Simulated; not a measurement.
# Mo3Se4: the cost of one run

Program: an electronic-structure code. Level of theory: DFT r2SCAN, scalar-relativistic, plane waves, PAW. These are calculated values, not measurements.

### Step 1. Starting point

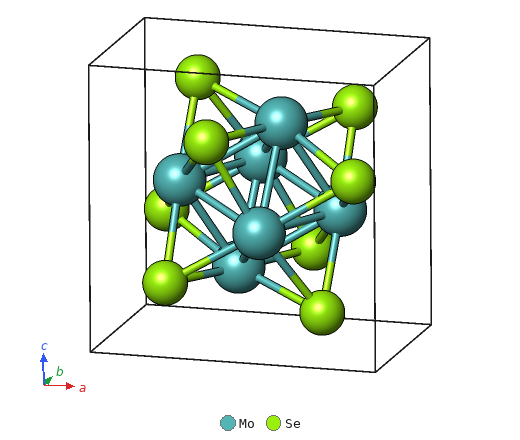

The starting structure, seen slightly off an axis (molybdenum teal, selenium green).

As a file:

```cif
data_structure
_symmetry_space_group_name_H-M 'P 1'
_symmetry_Int_Tables_number 1
_cell_length_a 6.7745
_cell_length_b 6.7745
_cell_length_c 6.7745
_cell_angle_alpha 91.816
_cell_angle_beta 91.816
_cell_angle_gamma 91.816
_cell_volume 310.42
loop_
_atom_site_label
_atom_site_type_symbol
_atom_site_fract_x
_atom_site_fract_y
_atom_site_fract_z
_atom_site_occupancy
Mo1 Mo 0.23511 0.41409 0.54820 1
Mo2 Mo 0.54820 0.23511 0.41409 1
Mo3 Mo 0.41409 0.54820 0.23511 1
Mo4 Mo 0.76489 0.58591 0.45180 1
Mo5 Mo 0.45180 0.76489 0.58591 1
Mo6 Mo 0.58591 0.45180 0.76489 1
Se1 Se 0.38670 0.12520 0.73831 1
Se2 Se 0.73831 0.38670 0.12520 1
Se3 Se 0.12520 0.73831 0.38670 1
Se4 Se 0.61330 0.87480 0.26169 1
Se5 Se 0.26169 0.61330 0.87480 1
Se6 Se 0.87480 0.26169 0.61330 1
Se7 Se 0.22045 0.22045 0.22045 1
Se8 Se 0.77955 0.77955 0.77955 1
```

It is the result of an earlier relaxation at this level (volume 22.17 Å³/atom; gap on the mesh: none (metal)).

### Step 2. The cell as listed, for comparison

The input, input.yaml:

```yaml
crystal:
  lattice:
    - [4.7725, 2.7554041597, 3.7366666667]
    - [-4.7725, 2.7554041597, 3.7366666667]
    - [0.0, -5.5108083194, 3.7366666667]
  atoms:
    - { symbol: Mo, position: [0.223, 0.4129, 0.5461] }
    - { symbol: Mo, position: [0.5461, 0.223, 0.4129] }
    - { symbol: Mo, position: [0.4129, 0.5461, 0.223] }
    - { symbol: Mo, position: [0.777, 0.5871, 0.4539] }
    - { symbol: Mo, position: [0.4539, 0.777, 0.5871] }
    - { symbol: Mo, position: [0.5871, 0.4539, 0.777] }
    - { symbol: Se, position: [0.3792, 0.1274, 0.7447] }
    - { symbol: Se, position: [0.7447, 0.3792, 0.1274] }
    - { symbol: Se, position: [0.1274, 0.7447, 0.3792] }
    - { symbol: Se, position: [0.6208, 0.8726, 0.2553] }
    - { symbol: Se, position: [0.2553, 0.6208, 0.8726] }
    - { symbol: Se, position: [0.8726, 0.2553, 0.6208] }
    - { symbol: Se, position: [0.2137, 0.2137, 0.2137] }
    - { symbol: Se, position: [0.7863, 0.7863, 0.7863] }
basis:
  ecutwfc: 500
kpoints:
  mp_grid: { grid: [6, 6, 6] }
hamiltonian:
  xc: r2scan
scf:
  occupations: { method: gaussian, width: 0.1 }
output:
  forces: true
  stress: true
  eigenvalues: true
  populations: true
```

On the command line:

```bash
$ dft run input.yaml --threads 4 --pin off --max-ram 10240MiB --backend cpu --events-out ev --progress --plain --runs-dir out
```

What time and memory should one allow on 4 threads of Intel Xeon Platinum 8259CL at 2.50GHz (Skylake/Cascade Lake), shared host?

About 56 s, with a peak of 2.6 GiB.
